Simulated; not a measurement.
# ZnS (F-43m): modes against uniaxial strain along [001]

Wanted: the shifts of the zone-centre modes of ZnS (F-43m) with strain.

Main program and level: unnamed code; DFT PBE, scalar-relativistic, plane waves, PAW; PAW set soft_1.

The database entry behind the starting cell differs from later determinations by our own check (about 0.1 % short), so it need not match the best structure at ambient conditions.

### 1. Starting point

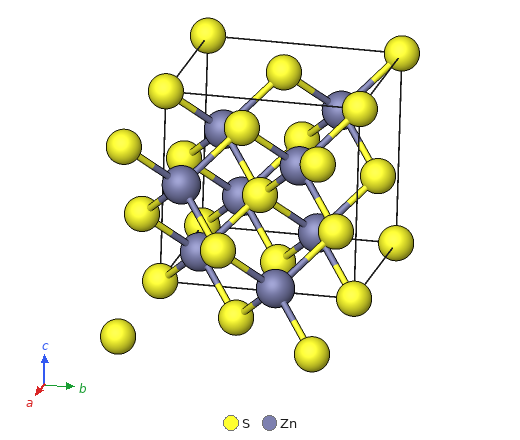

The starting structure, seen slightly off an axis (sulfur yellow, zinc blue). 2×1×1 cells are drawn. This picture shows the conventional cell, with its axes. Bonds to atoms that aren't drawn are left out. Some periodic images of atoms are drawn too.

Structure file:

```cif
data_structure
_symmetry_space_group_name_H-M 'P 1'
_symmetry_Int_Tables_number 1
_cell_length_a 3.8212
_cell_length_b 3.8212
_cell_length_c 3.8212
_cell_angle_alpha 60.000
_cell_angle_beta 60.000
_cell_angle_gamma 60.000
_cell_volume 39.45
loop_
_atom_site_label
_atom_site_type_symbol
_atom_site_fract_x
_atom_site_fract_y
_atom_site_fract_z
_atom_site_occupancy
S1 S 0.00000 0.00000 0.00000 1
Zn2 Zn 0.75000 0.75000 0.75000 1
```

### 2. Relaxation

Harmonic phonons are second derivatives at a point where the forces vanish, and they are wanted at zero stress, so atoms and cell are relaxed first.

Input file input.yaml:

```yaml
crystal:
  lattice:
    - [0.0, 2.702, 2.702]
    - [2.702, 0.0, 2.702]
    - [2.702, 2.702, 0.0]
  atoms:
    - { symbol: S, position: [0.0, 0.0, 0.0] }
    - { symbol: Zn, position: [0.75, 0.75, 0.75] }
kpoints:
  mp_grid: { grid: [10, 10, 10] }
hamiltonian:
  xc: pbe
  pseudopotentials: { kind: paw, paw: { folder: soft_1 } }
scf:
  occupations: { method: gaussian, width: 0.02 }
output:
  forces: true
  stress: true
  eigenvalues: true
  write_density: true
  write_potential: true
  elf: true
  volumetric_format: npy
relax:
  adjacent_minimum: "off"
  f_tol: 0.005
  max_steps: 80
  cell: { stress_tol: 0.05 }
```

Launch:

```sh
> dft run input.yaml --threads 4 --pin off --max-ram 10240MiB --backend cpu --events-out ev --progress --plain --runs-dir out
```

Numbers of over 12 decimals in the logs are rounded to 6 here.

The program printed:

```text
Engine: dft, x86_64-unknown-linux-gnu
Pseudopotentials: kind: paw
Pseudopotential: S, paw, valence charge 6, recommended cutoff 420 eV (normal), soft_1/S.paw
Pseudopotential: Zn, paw, valence charge 12, recommended cutoff 420 eV (normal), soft_1/Zn.paw
Functional definition: PBE
  parameter kappa = 0.804
  parameter beta = 0.066725
  exchange = pbe_x(kappa = kappa, mu = beta*pi^2/3)
  correlation = pbe_c(beta = beta)
Crystal: 2 atoms, lattice volume = 39.454 Å³
Basis set: ecut = 420 eV, 749 PW (Γ), exchange–correlation on 54×54×54 points (8 copies of the dense FFT grid, shifted against one another)
Bands: 13, of which v1, the nominal top of the filled ones, is band 9 counted from 1 (8 counted from 0)
Symmetry: 24 space group operations
Space group: F-43m (ITA 216), of the structure as read, at distance tolerance 3.4e-5 Å
k-points: 47 of 1000 (time reversal used)
Non-local potential: S, projectors of the file, l = 0: 2, l = 1: 2, l = 2: 1
Non-local potential: Zn, projectors of the file, l = 0: 2, l = 1: 2, l = 2: 3, l = 3: 1
PAW form: soft (Blöchl's): semilocal exchange-correlation on the pseudo side does not see the compensation charge
PAW one-centre angular grid: S, 110 points (default); XC on 64 Gauss nodes
PAW one-centre angular grid: Zn, 590 points (default); XC on 64 Gauss nodes
Initial density: superposition of atomic densities (chi_scale 0.1, normalization cell, long waves kept (reshape's long-wave potential 0.00 eV rms))
Initial wavefunctions: pseudopotential atomic-orbital guess
Functional: x = pbe(κ = 0.804, μ = 0.219515), c = pbe(β = 0.066725)
SCF iter   1: F=—  HF=-4222.825618 eV  |F-HF|=—  |Δ(HF+E_count)|=         —  Δρ=4.13e-2  dr2=4.11e-1  ethr=3.10e-3  ⟨swp⟩=6.6  Hψ=4502  notcnv=0
preconditioner: auto → none  [insulator: Δε(μ)=2.308 eV  Ē_g=12.551 eV  σ=0.020 eV  W_gap=1.00  n_scr=14 (ndim 8)  ℏωp=25.1 eV  f_vac=0.000  D(μ)=0.00/eV (n_scr^D=0)  ε∞_Penn≈5.0]
SCF iter   2: F=—  HF=-4222.742907 eV  |F-HF|=—  |Δ(HF+E_count)|=   8.27e-2  Δρ=1.44e-2  dr2=4.56e-2  ethr=2.28e-3  ⟨swp⟩=2.0  Hψ=1550  notcnv=0
SCF iter   3: F=—  HF=-4222.735352 eV  |F-HF|=—  |Δ(HF+E_count)|=   7.55e-3  Δρ=1.05e-2  dr2=2.12e-2  ethr=2.53e-4  ⟨swp⟩=2.0  Hψ=1177  notcnv=0
SCF iter   4: F=—  HF=-4222.731843 eV  |F-HF|=—  |Δ(HF+E_count)|=   3.51e-3  Δρ=2.45e-3  dr2=1.69e-3  ethr=1.18e-4  ⟨swp⟩=2.0  Hψ=1551  notcnv=0
SCF iter   5: F=—  HF=-4222.731794 eV  |F-HF|=—  |Δ(HF+E_count)|=   4.98e-5  Δρ=6.35e-4  dr2=9.03e-5  ethr=9.39e-6  ⟨swp⟩=2.3  Hψ=1119  notcnv=0
SCF iter   6: F=—  HF=-4222.731832 eV  |F-HF|=—  |Δ(HF+E_count)|=   3.84e-5  Δρ=9.53e-5  dr2=1.61e-6  ethr=5.01e-7  ⟨swp⟩=2.7  Hψ=1064  notcnv=0
SCF iter   7: F=-4222.731832 eV  HF=-4222.731832 eV  |F-HF|=2.85e-8  |Δ(HF+E_count)|=   3.08e-7  Δρ=1.07e-5  dr2=2.98e-8  ethr=5.56e-10  ⟨swp⟩=8.9  Hψ=5357  notcnv=0
SCF 1 converged in 7 iterations: F = -4222.731832 eV  dr2 = 2.98e-8
  greatest PAW one-centre occupation: 0.983 electrons in one spin orbital (limit 2), on the Zn atom at site 1 (counted from 0), in its partial waves of l = 2
relax step   1: F+E_penalty+E_count = -4222.73183232 eV  Δ(F+E_penalty+E_count) = +0.000e0 eV  max|allowed force component| = 1.850e-16 eV/Å  Δτ_max = 0.0000 Å  P = +1.602 GPa  Ω = 39.454 Å³  (7 SCF iters, dr2 threshold 1.00e-7 eV, accepted)
Crystal: 2 atoms, lattice volume = 39.945 Å³
Initial density: handed on by an earlier stage of this run
Initial wavefunctions: those handed on with the density
iter 1 solved again at ethr=9.39e-7 eV; its pass at ethr=3.10e-3 eV (dr2=1.69e-4 eV) is discarded
SCF iter   1: F=—  HF=-4222.735092 eV  |F-HF|=—  |Δ(HF+E_count)|=         —  Δρ=4.80e-4  dr2=1.02e-4  ethr=9.39e-7  ⟨swp⟩=3.4  Hψ=5119  notcnv=0
preconditioner: auto → none  [insulator: Δε(μ)=2.052 eV  Ē_g=12.142 eV  σ=0.020 eV  W_gap=1.00  n_scr=14 (ndim 8)  ℏωp=24.9 eV  f_vac=0.027  D(μ)=0.00/eV (n_scr^D=0)  ε∞_Penn≈5.2]
SCF iter   2: F=—  HF=-4222.735077 eV  |F-HF|=—  |Δ(HF+E_count)|=   1.56e-5  Δρ=2.03e-4  dr2=1.83e-5  ethr=5.65e-7  ⟨swp⟩=2.8  Hψ=1006  notcnv=0
SCF iter   3: F=—  HF=-4222.735077 eV  |F-HF|=—  |Δ(HF+E_count)|=   3.80e-7  Δρ=1.57e-4  dr2=5.25e-6  ethr=1.01e-7  ⟨swp⟩=2.0  Hψ=986  notcnv=0
SCF iter   4: F=-4222.735077 eV  HF=-4222.735077 eV  |F-HF|=3.34e-8  |Δ(HF+E_count)|=   4.59e-7  Δρ=2.48e-5  dr2=1.93e-7  ethr=1.11e-9  ⟨swp⟩=8.4  Hψ=4762  notcnv=0
SCF 2 converged in 4 iterations: F = -4222.735077 eV  dr2 = 1.93e-7
relax step   2: F+E_penalty+E_count = -4222.73507662 eV  Δ(F+E_penalty+E_count) = -3.244e-3 eV  max|allowed force component| = 8.558e-17 eV/Å  Δτ_max = 0.0000 Å  P = +0.679 GPa  Ω = 39.945 Å³  energy of the carried Pulay correction = -2.358e-4 eV  (4 SCF iters, dr2 threshold 2.00e-7 eV, accepted)
Crystal: 2 atoms, lattice volume = 40.314 Å³
iter 1 solved again at ethr=5.32e-7 eV; its pass at ethr=3.10e-3 eV (dr2=9.57e-5 eV) is discarded
SCF iter   1: F=—  HF=-4222.735716 eV  |F-HF|=—  |Δ(HF+E_count)|=         —  Δρ=3.48e-4  dr2=5.82e-5  ethr=5.32e-7  ⟨swp⟩=3.3  Hψ=5070  notcnv=0
preconditioner: auto → none  [insulator: Δε(μ)=2.012 eV  Ē_g=12.098 eV  σ=0.020 eV  W_gap=1.00  n_scr=14 (ndim 8)  ℏωp=24.8 eV  f_vac=0.028  D(μ)=0.00/eV (n_scr^D=0)  ε∞_Penn≈5.2]
SCF iter   2: F=—  HF=-4222.735708 eV  |F-HF|=—  |Δ(HF+E_count)|=   7.54e-6  Δρ=1.45e-4  dr2=9.40e-6  ethr=3.23e-7  ⟨swp⟩=2.8  Hψ=992  notcnv=0
SCF iter   3: F=—  HF=-4222.735710 eV  |F-HF|=—  |Δ(HF+E_count)|=   1.60e-6  Δρ=1.18e-4  dr2=3.20e-6  ethr=5.22e-8  ⟨swp⟩=2.0  Hψ=987  notcnv=0
SCF iter   4: F=-4222.735710 eV  HF=-4222.735710 eV  |F-HF|=5.81e-8  |Δ(HF+E_count)|=   4.08e-7  Δρ=2.20e-5  dr2=1.37e-7  ethr=1.11e-9  ⟨swp⟩=7.5  Hψ=4402  notcnv=0
SCF 3 converged in 4 iterations: F = -4222.735710 eV  dr2 = 1.37e-7
  greatest PAW one-centre occupation: 0.984 electrons in one spin orbital (limit 2), on the Zn atom at site 1 (counted from 0), in its partial waves of l = 2
relax step   3: F+E_penalty+E_count = -4222.73570950 eV  Δ(F+E_penalty+E_count) = -6.329e-4 eV  max|allowed force component| = 3.701e-17 eV/Å  Δτ_max = 0.0000 Å  P = +0.026 GPa  Ω = 40.314 Å³  energy of the carried Pulay correction = -4.098e-4 eV  (4 SCF iters, dr2 threshold 2.00e-7 eV, accepted)
Initial wavefunctions: pseudopotential atomic-orbital guess (no wavefunctions were taken with the density)
iter 1 solved again at ethr=2.92e-7 eV; its pass at ethr=3.10e-3 eV (dr2=5.25e-5 eV) is discarded
SCF iter   1: F=—  HF=-4222.735793 eV  |F-HF|=—  |Δ(HF+E_count)|=         —  Δρ=1.71e-4  dr2=5.55e-7  ethr=2.92e-7  ⟨swp⟩=3.2  Hψ=6352  notcnv=0
preconditioner: auto → none  [insulator: Δε(μ)=2.013 eV  Ē_g=12.097 eV  σ=0.020 eV  W_gap=1.00  n_scr=14 (ndim 8)  ℏωp=24.8 eV  f_vac=0.027  D(μ)=0.00/eV (n_scr^D=0)  ε∞_Penn≈5.2]
SCF iter   2: F=—  HF=-4222.736038 eV  |F-HF|=—  |Δ(HF+E_count)|=   2.45e-4  Δρ=1.23e-4  dr2=1.59e-6  ethr=3.08e-9  ⟨swp⟩=2.1  Hψ=1041  notcnv=0
SCF iter   3: F=—  HF=-4222.736107 eV  |F-HF|=—  |Δ(HF+E_count)|=   6.96e-5  Δρ=4.05e-5  dr2=2.52e-7  ethr=3.08e-9  ⟨swp⟩=2.0  Hψ=992  notcnv=0
SCF iter   4: F=—  HF=-4222.736118 eV  |F-HF|=—  |Δ(HF+E_count)|=   1.08e-5  Δρ=4.91e-6  dr2=2.76e-9  ethr=1.40e-9  ⟨swp⟩=2.0  Hψ=987  notcnv=0
SCF iter   5: F=—  HF=-4222.736118 eV  |F-HF|=—  |Δ(HF+E_count)|=   1.37e-7  Δρ=6.52e-7  dr2=8.62e-11  ethr=1.53e-11  ⟨swp⟩=2.2  Hψ=1002  notcnv=0
SCF iter   6: F=-4222.736118 eV  HF=-4222.736118 eV  |F-HF|=7.82e-11  |Δ(HF+E_count)|=   1.56e-9  Δρ=1.38e-7  dr2=5.80e-12  ethr=1.00e-12  ⟨swp⟩=6.7  Hψ=2965  notcnv=0
SCF 4 converged in 6 iterations: F = -4222.736118 eV  dr2 = 5.80e-12
relax step   4: F+E_penalty+E_count = -4222.73611822 eV  Δ(F+E_penalty+E_count) = -4.087e-4 eV  max|allowed force component| = 4.163e-17 eV/Å  Δτ_max = 0.0000 Å  P = +0.026 GPa  Ω = 40.314 Å³  stress off target by 2.62e-2 GPa  SCF on the basis re-selected at this cell (its energy is not comparable with the rows above)  (6 SCF iters)
basis re-selected at this cell: Δ(F+E_penalty+E_count) = -4.087e-4 eV, ΔP = +0.000 GPa vs the last step (what re-selecting the basis moved, of the pressure what is left beyond the Pulay correction that the steps carried, after the strain that the cell walked since its last selection, with what the two solves' SCF thresholds leave and, on support functions, any second-order correction that the steps lacked; it is no m [...]
SCF converged after 6 iterations
Free energy (F): -4222.736118 eV
Harris-Foulkes:  -4222.736118 eV  (|F-HF|=7.82e-11)
Internal energy: -4222.736118 eV  (E = F + TS)
E sigma→0 (E₀):  -4222.736118 eV
Fermi energy:    6.500686 eV
--- Per-component energies (eV) ---
  E_band       = 1.082224
  E_kinetic    = 252.608116
  E_local      = -2281.413988  (includes V_loc(G=0)·N_el)
  E_nonlocal   = 854.871139
  E_hartree    = 869.247166
  E_xc         = -167.104261
  E_vxc        = -133.394453  (∫ρ·V_xc dr)
  E_paw        = -2506.541184  (= ΣΔE_a)
  E_vpaw       = -430.082672  (= ΣTr[D̂ρ^β])
  E_aug_tail   = -0.000270  (compensation charges beyond the density's cutoff)
  E_ewald      = -1244.402837
  E_smearing   = -0.000000  (= −TS)
  E_closure    = 0.000000  (closes the sum)
  Σ components = -4222.736118   (vs F -4222.736118, Δ=0.00e0)
--- Forces (eV/Å), atoms counted from 1 ---
  atom   1  S     -0.00000000     0.00000000     0.00000000
  atom   2  Zn     0.00000000     0.00000000    -0.00000000
  max |Σ_I F_I| component: 3.01e-17 eV/Å
--- Stress (GPa, compression-positive) ---
        0.026165      -0.000000      -0.000000
       -0.000000       0.026165       0.000000
       -0.000000       0.000000       0.026165
  P = ⅓ Tr σ = 0.0262 GPa (0.262 kbar)
--- Band table (eV; the first three rows and the last of 47) ---
  k-point 0: bands = [... 5 lower, -0.2870, 5.4943, 5.4943, 5.4943, 7.5069, 11.8780, 11.8780, 11.8780]
  k-point 1: bands = [... 5 lower, -0.2883, 4.7120, 5.4007, 5.4007, 8.1198, 11.7806, 12.0427, 12.0427]
  k-point 2: bands = [... 5 lower, -0.2882, 3.3822, 5.1731, 5.1731, 8.7842, 11.9798, 12.3731, 12.3731]
  k-point 46: bands = [... 5 lower, 0.0759, 1.0075, 2.8931, 2.9075, 10.8052, 11.1361, 13.7836, 14.0189]
--- Relaxed structure (3 steps of the walk, 3 accepted, 1 SCFs on fresh bases) ---
  F+E_penalty+E_count = -4222.73611822 eV   max|allowed force component| = 4.163e-17 eV/Å   (the final SCF, on the basis selected at the relaxed cell)
  cell:  # Å, volume = 40.3135 Å³
    - [0, 2.721491, 2.721491]
    - [2.721491, 0, 2.721491]
    - [2.721491, 2.721491, 0]
  atoms:
    - { symbol: S, position: [0, 0, 0] }
    - { symbol: Zn, position: [0.750000, 0.750000, 0.750000] }
```

It took 4.4 s on 4 threads of Intel Xeon Platinum 8259CL at 2.50GHz (Skylake/Cascade Lake), shared host; peak memory 0.39 GiB.

Relaxation path:

```csv
step,energy less that of the first step (eV),largest force component (eV/Å),pressure (GPa),volume (Å³)
1,0.0000,0.0000,1.60,39.45
2,-0.0032,0.0000,0.68,39.94
3,-0.0039,0.0000,0.03,40.31
4*,-0.0043,0.0000,0.03,40.31
```

Relaxation steps marked * repeat the geometry before them on a plane-wave basis chosen anew for their cell, so energy and pressure can jump there.

Forces are held to the 24 operations that the run works with; a distortion that breaks them can't arise in this run.

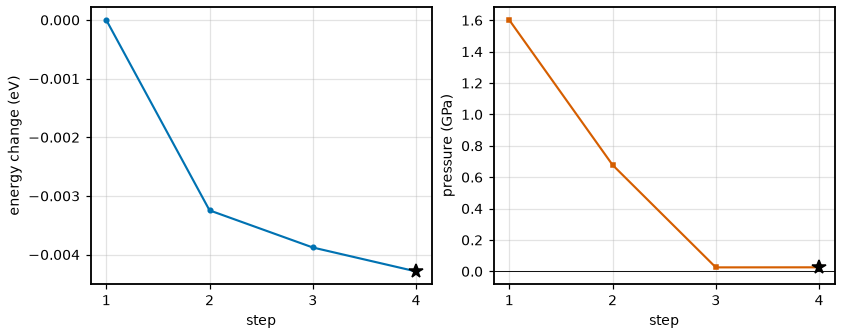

Energy and pressure along the relaxation. Stars mark steps on a basis chosen anew.

```csv
"conventional cell, symmetrised",before,after,change
a (Å),5.404,5.443,+0.7 %
b (Å),5.404,5.443,+0.7 %
c (Å),5.404,5.443,+0.7 %
volume (Å³/atom),19.73,20.16,+2.2 %
```

Final coordinates:

```
S Zn
1.0
     0.00000    2.72149    2.72149
     2.72149    0.00000    2.72149
     2.72149    2.72149    0.00000
S Zn
1 1
Cartesian
  0.0000 0.0000 0.0000
  4.0822 4.0822 4.0822
```

Numbers from this step:

```
pressure          : 0.02617 GPa
gap on the k-mesh : 2.013 eV
volume per atom   : 20.16 Å³
```

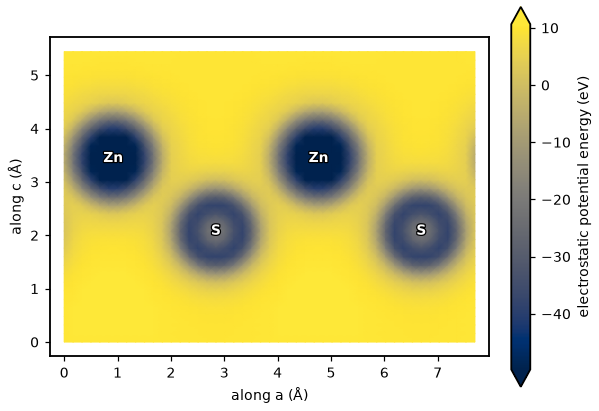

Electrostatic potential energy in the ac plane of a cell with a along [110], b along [-110] and c along [001] of the cube at fractional y = 0.000, with atoms of S and Zn within 0.2 Å of it. With pseudopotentials it is smooth inside the atoms' cores, unlike the true potential. The map starts off the cell's origin, so that atoms lie inside it.

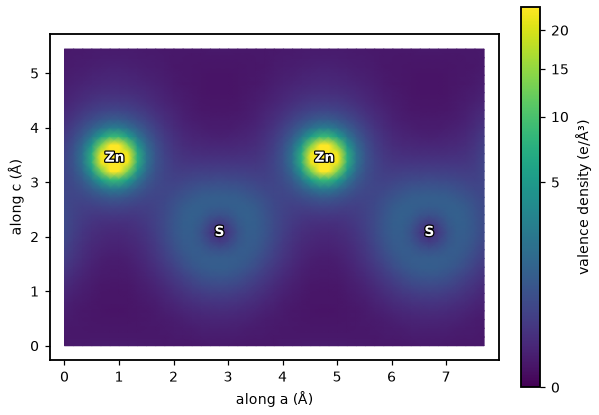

Valence density in the ac plane of a cell with a along [110], b along [-110] and c along [001] of the cube at fractional y = 0.000, with atoms of S and Zn within 0.2 Å of it. It is the smooth field of the valence electrons, not physical close to the nuclei. The map starts off the cell's origin, so that atoms lie inside it. The colour scale is stretched toward low values.

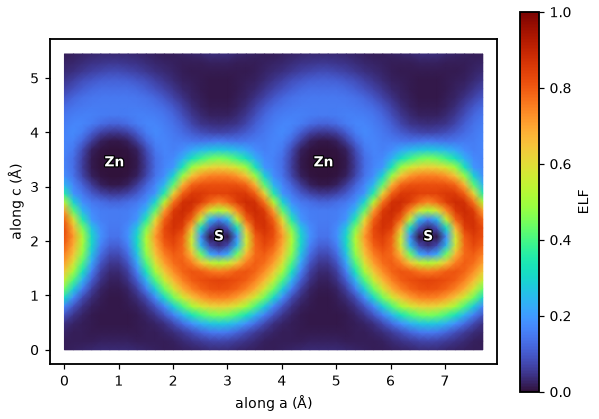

ELF in the ac plane of a cell with a along [110], b along [-110] and c along [001] of the cube at fractional y = 0.000, with atoms of S and Zn within 0.2 Å of it. It is the smooth field of the valence electrons, not physical close to the nuclei. The map starts off the cell's origin, so that atoms lie inside it.

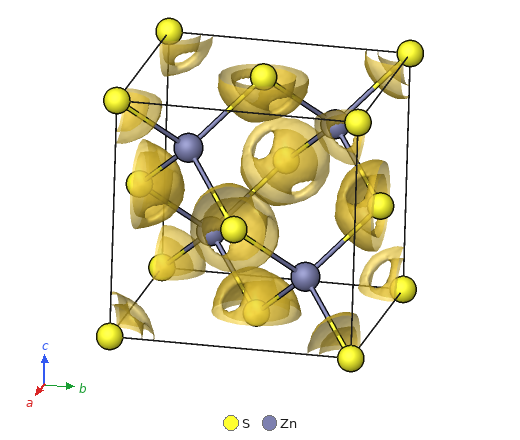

Surface of ELF = 0.81. Bonds to atoms that aren't drawn are left out.

In this step the volume went from 19.73 to 20.16 Å³/atom.

### 3. Tight relaxation

Phonons need small forces and stress, so the relaxation is finished with tight tolerances on 12×12×12 k points.

Input file input.yaml:

```yaml
crystal:
  lattice:
    - [0.0, 2.7214907833, 2.7214907833]
    - [2.7214907833, 0.0, 2.7214907833]
    - [2.7214907833, 2.7214907833, 0.0]
  atoms:
    - { symbol: S, position: [0.0, 0.0, 0.0] }
    - { symbol: Zn, position: [0.75, 0.75, 0.75] }
kpoints:
  mp_grid: { grid: [12, 12, 12] }
hamiltonian:
  xc: pbe
  pseudopotentials: { kind: paw, paw: { folder: soft_1 } }
scf:
  occupations: { method: fixed }
output:
  forces: true
  stress: true
  eigenvalues: true
relax:
  adjacent_minimum: "off"
  f_tol: 0.001
  max_steps: 60
  cell: { stress_tol: 0.01 }
```

The program printed:

```text
[...]
Crystal: 2 atoms, lattice volume = 40.314 Å³
Basis set: ecut = 420 eV, 749 PW (Γ), exchange–correlation on 54×54×54 points (8 copies of the dense FFT grid, shifted against one another)
Bands: 13, of which v1, the nominal top of the filled ones, is band 9 counted from 1 (8 counted from 0)
Symmetry: 24 space group operations
[...]
k-points: 72 of 1728 (time reversal used)
[...]
k-point 71: bands = [... 5 lower, 0.0878, 1.0030, 2.8453, 2.8605, 11.1864, 11.4080, 13.2933, 13.6945]
--- Relaxed structure (3 steps of the walk, 3 accepted, 1 SCFs on fresh bases) ---
[...]
cell:  # Å, volume = 40.3286 Å³
    - [0, 2.721831, 2.721831]
    - [2.721831, 0, 2.721831]
    - [2.721831, 2.721831, 0]
  atoms:
    - { symbol: S, position: [0, 0, 0] }
    - { symbol: Zn, position: [0.75, 0.75, 0.75] }
[key lines of the parts left out:]
SCF converged after 6 iterations
Free energy (F): -4222.736156 eV
Fermi energy:    5.489459 eV
P = ⅓ Tr σ = 0.0001 GPa (0.001 kbar)
```

Wall time 5.6 s (4 threads); peak memory 0.41 GiB; 20 s of CPU time.

Little changed from the start: no atom moved by 0.005 Å and no cell edge by 0.1 %.

Numbers from this step:

```yaml
pressure: 6.35e-5 GPa
gap_on_the_k_mesh: 2.011 eV
```

The forces vanish by symmetry and the pressure is 0.000 GPa, within the tolerances set. The cell now holds 20.16 Å³/atom.

[end of part 1 of 3]

[Logs are printed without paths, hosts, clocks, repeated set-up lines and the standing remarks that a program may print on its own settings, such as how far it seeks lower states.]

[Hosts, paths, dates, database ids (printed as entryN), source tags and the programs' standing remarks are cut or masked in the printed files.]
